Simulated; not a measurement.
Single-point calculation, with input and output: Al9Ga9BiN17 (charge −1) (part 1 of 2)

System: Al9Ga9BiN17 (defect cell, 36 atoms in the cell, total charge −1).
Method: DFT, PBE, plane waves, PAW, spin-polarised.

The structure derives from a Materials Project entry. Figures and captions count atoms from 1; the log counts them from 0 in places.

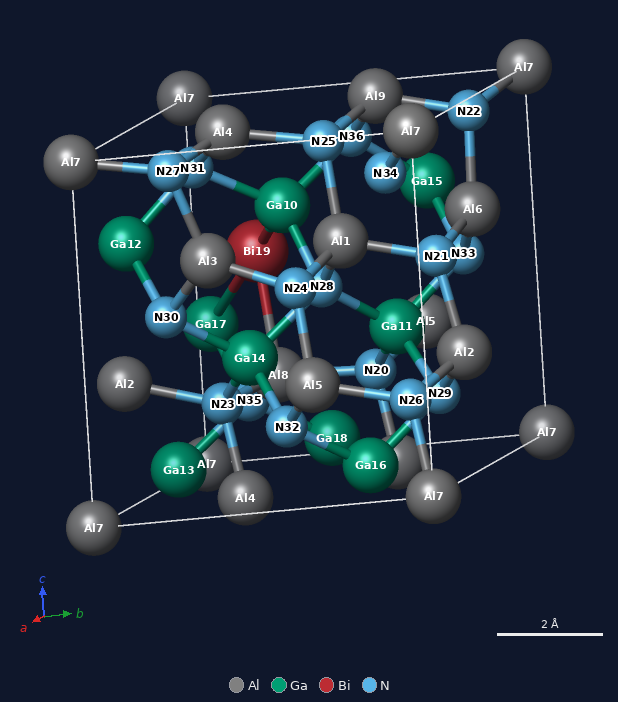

The structure as given in the input (ball-and-stick view of the cell of the calculation, seen slightly off an axis; atoms are numbered from 1 in the order of the input). An atom can appear more than once, as a periodic image.

**Results in brief**

```json
{"quantity": "outcome", "value": "converged"}
{"quantity": "electrons treated", "value": "245"}
{"quantity": "free energy", "value": "−57819.6365 eV"}
{"quantity": "Fermi energy", "value": "12.389 eV"}
{"quantity": "gap on the k-point mesh", "value": "0.31 eV"}
{"quantity": "net moment of the cell", "value": "−1.00 μB"}
{"quantity": "integrated absolute moment", "value": "1.05 μB"}
{"quantity": "largest force (length of the vector)", "value": "0.013 eV/Å"}
{"quantity": "hardware", "value": "4 threads of Intel Xeon @ 2.50GHz (Skylake/Cascade Lake), 189 GiB of memory available, shared host"}
{"quantity": "wall time", "value": "58 s (CPU time 3.4 min)"}
{"quantity": "peak memory", "value": "1.6 GiB"}
```

Settings chosen away from the usual ones: scf.occupations.width set to 0.05 (from 0.01). The cell is charged and computed with a neutralising background, so its energy and pressure depend on the cell and aren't those of a real crystal. Spin–orbit coupling is left out, which matters for Bi.

**The input**
```yaml
crystal:
  lattice:
    - [4.7583312058, 2.7472238025, 5.1427755772]
    - [-4.7583312058, 2.7472238026, 5.1427755772]
    - [-1.0e-10, -5.4944476051, 5.1427755772]
  atoms:
    - { symbol: Al, position: [0.6741022141, 0.6634037389, 0.671549544] }
    - { symbol: Al, position: [0.666507854, 1.0019531668, 0.335996524] }
    - { symbol: Al, position: [0.9110906702, 0.3517794265, 0.6858433229], spin: -0.2 }
    - { symbol: Al, position: [0.674162451, 0.3375128338, 0.9974023011] }
    - { symbol: Al, position: [1.0005923392, 0.6668703433, 0.3342363717] }
    - { symbol: Al, position: [0.3456192372, 0.9416734088, 0.6774049571], spin: -0.2 }
    - { symbol: Al, position: [1.0006300598, 1.0002592323, 1.0008308498] }
    - { symbol: Al, position: [0.3455868309, 0.3433503357, 0.2757366022], spin: 0.2 }
    - { symbol: Al, position: [0.3331882167, 0.6733880533, 1.0073019926] }
    - { symbol: Ga, position: [0.4256030731, 0.4131234412, 0.747148631], spin: -0.2 }
    - { symbol: Ga, position: [0.3896463047, 0.7150136511, 0.3833621322] }
    - { symbol: Ga, position: [0.7142093128, 0.0484291678, 0.7240778405] }
    - { symbol: Ga, position: [0.3896537549, 0.0493531898, 0.0489868221] }
    - { symbol: Ga, position: [0.7142125108, 0.3900715992, 0.3824637927] }
    - { symbol: Ga, position: [0.0549064094, 0.7137803138, 0.7238308435] }
    - { symbol: Ga, position: [0.724414403, 0.726942099, 0.0609393983] }
    - { symbol: Ga, position: [0.0564833354, 0.0549051902, 0.3889069891] }
    - { symbol: Ga, position: [0.0549099085, 0.3898185893, 0.0477718186] }
    - { symbol: Bi, position: [0.2448816272, 0.2686658491, 0.6027614879], spin: -0.2 }
    - { symbol: "N", position: [0.258755793, 0.5990840207, 0.2520635046] }
    - { symbol: "N", position: [0.5993097507, 0.9142036314, 0.5959555887] }
    - { symbol: "N", position: [0.2587739866, 0.9180939638, 0.9330149421] }
    - { symbol: "N", position: [0.5993262194, 0.2619006751, 0.2482618925] }
    - { symbol: "N", position: [0.9224622426, 0.607452734, 0.5902167017] }
    - { symbol: "N", position: [0.5900814998, 0.6014027798, 0.9353871107] }
    - { symbol: "N", position: [0.9258955805, 0.9249542038, 0.2589459407] }
    - { symbol: "N", position: [0.922499199, 0.2561950952, 0.9414068231] }
    - { symbol: "N", position: [0.5542116115, 0.5572324229, 0.5351652677] }
    - { symbol: "N", position: [0.5416053866, 0.8791350948, 0.2131256276] }
    - { symbol: "N", position: [0.8567486906, 0.2005729738, 0.5345985167] }
    - { symbol: "N", position: [0.5542290174, 0.2011647885, 0.8912158757] }
    - { symbol: "N", position: [0.8787465379, 0.5416175124, 0.210059224] }
    - { symbol: "N", position: [0.2074162374, 0.8590590893, 0.5385666484] }
    - { symbol: "N", position: [0.8787470765, 0.8760609253, 0.8756193558] }
    - { symbol: "N", position: [0.2074269461, 0.2045546562, 0.1930391407] }
    - { symbol: "N", position: [0.2129529362, 0.5535305074, 0.8875227057] }
  host:
    lattice:
      - [3.1722208039, 0.0, 0.0]
      - [-1.5861104019, 2.7472238026, 0.0]
      - [0.0, 0.0, 5.1427755772]
    atoms:
      - { symbol: Al, position: [0.0, 0.0, 0.9992953879] }
      - { symbol: Ga, position: [0.6666666667, 0.3333333333, 0.4972710442] }
      - { symbol: "N", position: [0.6666666667, 0.3333333333, 0.1116634289] }
      - { symbol: "N", position: [0.0, 0.0, 0.628170149] }
total_charge: -1
basis:
  ecutwfc: 420
  xc_grid: 2
kpoints:
  mp_grid: { grid: [2, 2, 2], shift: [0.5, 0.5, 0.5] }
hamiltonian:
  xc: pbe
scf:
  occupations: { method: gaussian, width: 0.05 }
output:
  forces: true
  eigenvalues: true
magnetization:
  spin_polarized: true
```

Launched with:
```bash
dft run input.yaml --threads 4 --pin off --max-ram 10240MiB --backend cpu --events-out ev --progress --plain --runs-dir out
```

**What the program printed**
```
Engine: dft, x86_64-unknown-linux-gnu
Pseudopotentials: kind: paw
Pseudopotential: Al, paw, valence charge 3, recommended cutoff 420 eV (normal), Al.paw
Pseudopotential: Ga, paw, valence charge 13, recommended cutoff 420 eV (normal), Ga.paw
Pseudopotential: Bi, paw, valence charge 15, recommended cutoff 420 eV (normal), Bi.paw
Pseudopotential: N, paw, valence charge 5, recommended cutoff 420 eV (normal), N.paw
Functional definition: PBE
  parameter kappa = 0.804
  parameter beta = 0.06672455060314922
  exchange = pbe_x(kappa = kappa, mu = beta*pi^2/3)
  correlation = pbe_c(beta = beta)
Crystal: 36 atoms, lattice volume = 403.364 Å³
Basis set: ecut = 420 eV, 7913 PW (Γ), exchange–correlation on 108×108×108 points (8 copies of the dense FFT grid, shifted against one another)
Bands: 159, of which v1, the nominal top of the filled ones, is band 123 counted from 1 (122 counted from 0)
Symmetry: 1 space group operations
Space group: P1 (ITA 1), of the structure as read, at distance tolerance 7.4e-5 Å
Magnetic group: BNS 1.1 (UNI 1), of the structure as read, at distance tolerance 7.4e-5 Å
k-points: 4 of 8 (time reversal used)
Non-local potential: Al, projectors of the file, l = 0: 2, l = 1: 2, l = 2: 1
Non-local potential: Ga, projectors of the file, l = 0: 2, l = 1: 2, l = 2: 3, l = 3: 1
Non-local potential: Bi, projectors of the file, l = 0: 2, l = 1: 2, l = 2: 2, l = 3: 2
Non-local potential: N, projectors of the file, l = 0: 2, l = 1: 2, l = 2: 1
PAW form: soft (Blöchl's): semilocal exchange-correlation on the pseudo side does not see the compensation charge
PAW one-centre angular grid: Al, 110 points (default); XC on 64 Gauss nodes
PAW one-centre angular grid: Ga, 590 points (default); XC on 64 Gauss nodes
PAW one-centre angular grid: Bi, 590 points (default); XC on 64 Gauss nodes
PAW one-centre angular grid: N, 110 points (default); XC on 64 Gauss nodes
Initial density: superposition of atomic densities (chi_scale 0.1, normalization cell, long waves kept (reshape's long-wave potential 0.24 eV rms))
Starting moments: Σ|m| = 1 μB on 5 of 36 sites
Initial wavefunctions: pseudopotential atomic-orbital guess
Functional: x = pbe(κ = 0.804, μ = 0.2195149727645171), c = pbe(β = 0.06672455060314922)
SCF iter   1: F=—  HF=-57834.760763 eV  |F-HF|=—  |Δ(HF+E_count)|=         —  Δρ=5.56e-2 (↑5.56e-2 ↓5.54e-2)  dr2=5.37e1  dr2_m=1.11e-1  M=-0.359 μB ∫|m|=0.421 μB  β_m=0.30  ethr=3.10e-3  ⟨swp⟩=6.0  Hψ=5002  notcnv=0  defer=18
preconditioner: auto → Kerker (q_TF=auto, 2.511 Å⁻¹)  [metal: Δε(μ)=0.033 eV  Ē_g=16.360 eV  σ=0.050 eV  W_gap=0.34  n_scr=94 (ndim 8)  ℏωp=28.9 eV  f_vac=0.000  D(μ)=10.78/eV (n_scr^D=80)]
spin=Collinear: Kerker preconditioning applied to the charge; magnetization (m = ρ↑ − ρ↓) channel mixes plain (no charge-response kernel on spin).
SCF iter   2: F=—  HF=-57824.941462 eV  |F-HF|=—  |Δ(HF+E_count)|=    9.82e0  Δρ=3.36e-2 (↑3.36e-2 ↓3.35e-2)  dr2=1.97e1  dr2_m=6.37e-2  M=-0.498 μB ∫|m|=0.547 μB  β_m=0.30  ethr=3.10e-3  ⟨swp⟩=2.0  Hψ=2360  notcnv=0  defer=240
preconditioner: auto → Resta (q_TF=auto, 2.511 Å⁻¹)  ε∞=4.2  [insulator: Δε(μ)=0.097 eV  Ē_g=16.217 eV  σ=0.050 eV  W_gap=0.55  n_scr=94 (ndim 8)  ℏωp=28.9 eV  f_vac=0.000  D(μ)=7.01/eV (n_scr^D=32)  ε∞_Penn≈4.2]
spin=Collinear: Resta preconditioning applied to the charge; magnetization (m = ρ↑ − ρ↓) channel mixes plain (no charge-response kernel on spin).
SCF iter   3: F=—  HF=-57819.909820 eV  |F-HF|=—  |Δ(HF+E_count)|=    5.03e0  Δρ=1.54e-2 (↑1.54e-2 ↓1.49e-2)  dr2=2.41e0  dr2_m=3.25e-2  M=-0.501 μB ∫|m|=0.548 μB  β_m=0.30  ethr=3.10e-3  ⟨swp⟩=3.5  Hψ=2059  notcnv=0  defer=240
SCF iter   4: F=—  HF=-57819.511904 eV  |F-HF|=—  |Δ(HF+E_count)|=   3.98e-1  Δρ=3.81e-3 (↑3.81e-3 ↓3.59e-3)  dr2=1.17e-1  dr2_m=1.67e-2  M=-0.502 μB ∫|m|=0.555 μB  β_m=0.30  ethr=9.84e-4  ⟨swp⟩=2.0  Hψ=1530  notcnv=0  defer=248
SCF iter   5: F=—  HF=-57819.540362 eV  |F-HF|=—  |Δ(HF+E_count)|=   2.85e-2  Δρ=2.61e-3 (↑2.58e-3 ↓2.61e-3)  dr2=4.35e-2  dr2_m=1.01e-2  M=-0.539 μB ∫|m|=0.593 μB  β_m=0.30  ethr=4.76e-5  ⟨swp⟩=3.0  Hψ=1636  notcnv=0  defer=248
SCF iter   6: F=—  HF=-57819.564772 eV  |F-HF|=—  |Δ(HF+E_count)|=   2.44e-2  Δρ=2.25e-3 (↑1.72e-3 ↓2.25e-3)  dr2=9.54e-3  dr2_m=1.26e-2  M=-0.736 μB ∫|m|=0.766 μB  β_m=0.30  ethr=1.77e-5  ⟨swp⟩=2.0  Hψ=1478  notcnv=0  defer=248
SCF iter   7: F=—  HF=-57819.581932 eV  |F-HF|=—  |Δ(HF+E_count)|=   1.72e-2  Δρ=2.19e-3 (↑1.68e-3 ↓2.19e-3)  dr2=4.57e-3  dr2_m=1.30e-2  M=-0.882 μB ∫|m|=0.907 μB  β_m=0.30  ethr=3.89e-6  ⟨swp⟩=2.1  Hψ=1472  notcnv=0  defer=248
SCF iter   8: F=—  HF=-57819.598537 eV  |F-HF|=—  |Δ(HF+E_count)|=   1.66e-2  Δρ=1.62e-3 (↑1.62e-3 ↓1.58e-3)  dr2=9.15e-4  dr2_m=9.28e-3  M=-0.946 μB ∫|m|=0.972 μB  β_m=0.30  ethr=1.86e-6  ⟨swp⟩=2.1  Hψ=1976  notcnv=0  defer=248
SCF iter   9: F=—  HF=-57819.612414 eV  |F-HF|=—  |Δ(HF+E_count)|=   1.39e-2  Δρ=1.59e-3 (↑1.25e-3 ↓1.59e-3)  dr2=1.93e-3  dr2_m=7.32e-3  M=-0.992 μB ∫|m|=1.021 μB  β_m=0.30  ethr=3.73e-7  ⟨swp⟩=2.5  Hψ=1979  notcnv=0  defer=248
Mixer restart at iter 9: flushing history
spin-set hold released at iteration 9 (site moments contracting): the magnetisation degrees of freedom join the quasi-Newton model from the next iteration; the mixer history was flushed
SCF iter  10: F=—  HF=-57819.622470 eV  |F-HF|=—  |Δ(HF+E_count)|=   1.01e-2  Δρ=1.25e-3 (↑9.43e-4 ↓1.25e-3)  dr2=1.44e-3  dr2_m=4.35e-3  M=-0.999 μB ∫|m|=1.031 μB  β_m=0.63  ethr=3.73e-7  ⟨swp⟩=2.1  Hψ=1944  notcnv=0  defer=248
SCF iter  11: F=—  HF=-57819.637318 eV  |F-HF|=—  |Δ(HF+E_count)|=   1.48e-2  Δρ=1.31e-4 (↑1.31e-4 ↓9.50e-5)  dr2=8.43e-5  dr2_m=3.58e-5  M=-1.000 μB ∫|m|=1.053 μB  β_m=0.70  ethr=3.73e-7  ⟨swp⟩=3.1  Hψ=2371  notcnv=0  defer=248
SCF iter  12: F=—  HF=-57819.636461 eV  |F-HF|=—  |Δ(HF+E_count)|=   8.56e-4  Δρ=4.67e-5 (↑4.48e-5 ↓4.67e-5)  dr2=1.47e-5  dr2_m=3.95e-6  M=-1.000 μB ∫|m|=1.052 μB  β_m=0.77  ethr=3.44e-8  ⟨swp⟩=2.0  Hψ=2073  notcnv=0  defer=248
SCF iter  13: F=—  HF=-57819.636467 eV  |F-HF|=—  |Δ(HF+E_count)|=   6.05e-6  Δρ=2.41e-5 (↑1.50e-5 ↓2.41e-5)  dr2=4.80e-6  dr2_m=7.32e-7  M=-1.000 μB ∫|m|=1.052 μB  β_m=0.68  ethr=6.01e-9  ⟨swp⟩=2.0  Hψ=1964  notcnv=0  defer=248
SCF iter  14: F=—  HF=-57819.636468 eV  |F-HF|=—  |Δ(HF+E_count)|=   4.05e-7  Δρ=6.11e-6 (↑4.29e-6 ↓6.11e-6)  dr2=5.68e-7  dr2_m=3.37e-8  M=-1.000 μB ∫|m|=1.052 μB  β_m=0.84  ethr=1.96e-9  ⟨swp⟩=2.0  Hψ=1953  notcnv=0  defer=248
SCF iter  15: F=—  HF=-57819.636468 eV  |F-HF|=—  |Δ(HF+E_count)|=   6.11e-8  Δρ=2.50e-6 (↑2.50e-6 ↓2.50e-6)  dr2=8.52e-8  dr2_m=4.54e-9  M=-1.000 μB ∫|m|=1.052 μB  β_m=0.76  ethr=4.08e-11  ⟨swp⟩=11.0  Hψ=7531  notcnv=0
SCF iter  16: F=—  HF=-57819.636468 eV  |F-HF|=—  |Δ(HF+E_count)|=   6.00e-9  Δρ=9.18e-7 (↑8.61e-7 ↓9.18e-7)  dr2=8.67e-9  dr2_m=9.37e-10  M=-1.000 μB ∫|m|=1.052 μB  β_m=0.81  ethr=3.48e-11  ⟨swp⟩=3.1  Hψ=3286  notcnv=0
SCF iter  17: F=-57819.636468 eV  HF=-57819.636468 eV  |F-HF|=1.46e-11  |Δ(HF+E_count)|=   5.15e-9  Δρ=2.51e-7 (↑2.08e-7 ↓2.51e-7)  dr2=8.11e-10  dr2_m=4.39e-11  M=-1.000 μB ∫|m|=1.052 μB  ethr=3.54e-12  ⟨swp⟩=3.4  Hψ=2499  notcnv=0
SCF 1 converged in 17 iterations: F = -57819.636468 eV  dr2 = 8.11e-10
  greatest PAW one-centre occupation: 0.995 electrons in one spin orbital (limit 2), on the Ga atom at site 14 (counted from 0), in its partial waves of l = 2
```

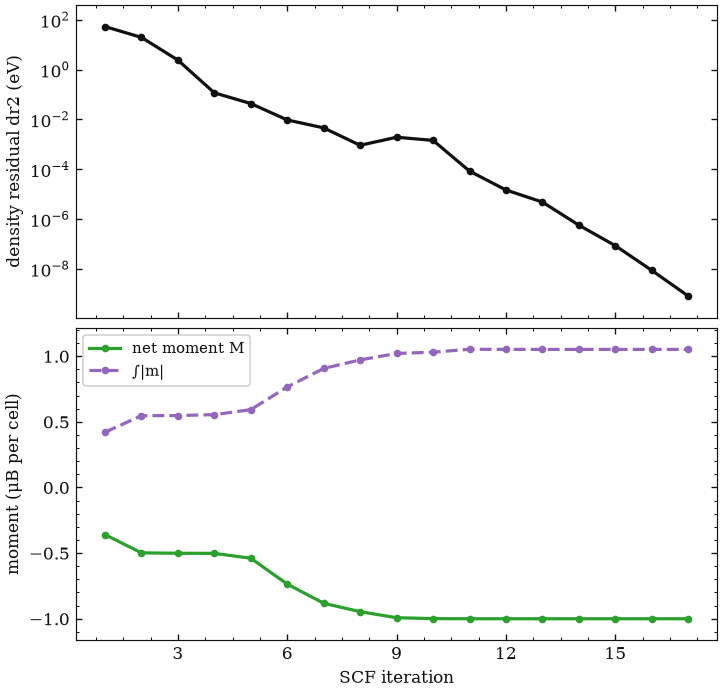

Convergence of the self-consistent field: density residual dr2 and magnetic moment against the SCF iteration. The residual comes down, with one marked jump up, by a factor of about 2, at step 9. The net moment goes from −0.4 to −1.0 μB per cell.

```
SCF converged after 17 iterations
Magnetization: -1.0000 μB (122.0000 up, 123.0000 down)
Absolute magnetization: 1.0494 μB (∫|ρ↑−ρ↓|, with the PAW one-centre terms)
Spin contamination: 0.0027 ħ² per cell (⟨S²⟩ above its minimum at these occupations)
Per-site moments (μB) at R_I (Å): [(-0.006419068703242321, 0.7577656266709605), (-0.0006978646351099202, 0.7861846347968866), (-0.04149468565566098, 0.788107414881563), (-0.006430114392291239, 0.7577047500155647), (-0.0028323972319910964, 0.778607695538761), (-0.0006593188297309345, 0.7702745838145569), (-0.002835886429285222, 0.7784842405371808), (-0.000658053747459807, 0.7704160596860866), (-0.001873466470731807, 0.751261760213311), (-0.002666764957061035, 0.8004389029292296), (-0.0078022113041781825, 0.7916072761004727), (0.00016350575977804944, 0.7955690149764632), (-0.007815535662046923, 0.7916310479226397), (0.00016345354471340563, 0.7955785739123041), (-0.0012928117557542895, 0.7922955327120136), (-0.0026208807196607103, 0.8018657415267748), (-0.006469260597011932, 0.8066363173144147), (-0.0012939246082671874, 0.7923153796406315), (-0.0002194145571698055, 0.9946901977916928), (-0.006988995252989552, 0.7514331767741599), (-0.0010920409569787478, 0.7689461554702138), (-0.006998353904324782, 0.751261760213311), (-0.0010903172866906555, 0.7691422101234159), (-0.03880031568941723, 0.7577656266709605), (-0.042497922094098806, 0.782907957963156), (-0.009703295930670064, 0.7889683447734447), (-0.03878094555051011, 0.7577047500155647), (-0.027196307238797388, 0.771181444921654), (-0.01792367506256561, 0.7861846347968866), (-0.018137544822527694, 0.788107414881563), (-0.027206973456108684, 0.7712191364332874), (-0.002807698795086888, 0.7876522300123299), (-0.010821621767995676, 0.7734226136716195), (-0.002812096795361124, 0.7876871052400385), (-0.010830203393911794, 0.7733704298318199), (-0.00161082930614186, 0.7634314751065974)]
Free energy (F): -57819.636468 eV
Harris-Foulkes:  -57819.636468 eV  (|F-HF|=1.46e-11)
Internal energy: -57819.636467 eV  (E = F + TS)
E sigma→0 (E₀):  -57819.636468 eV
Entropy (-TS):   -0.000001 eV (-0.000 meV/atom)
Fermi energy:    12.389108 eV
```
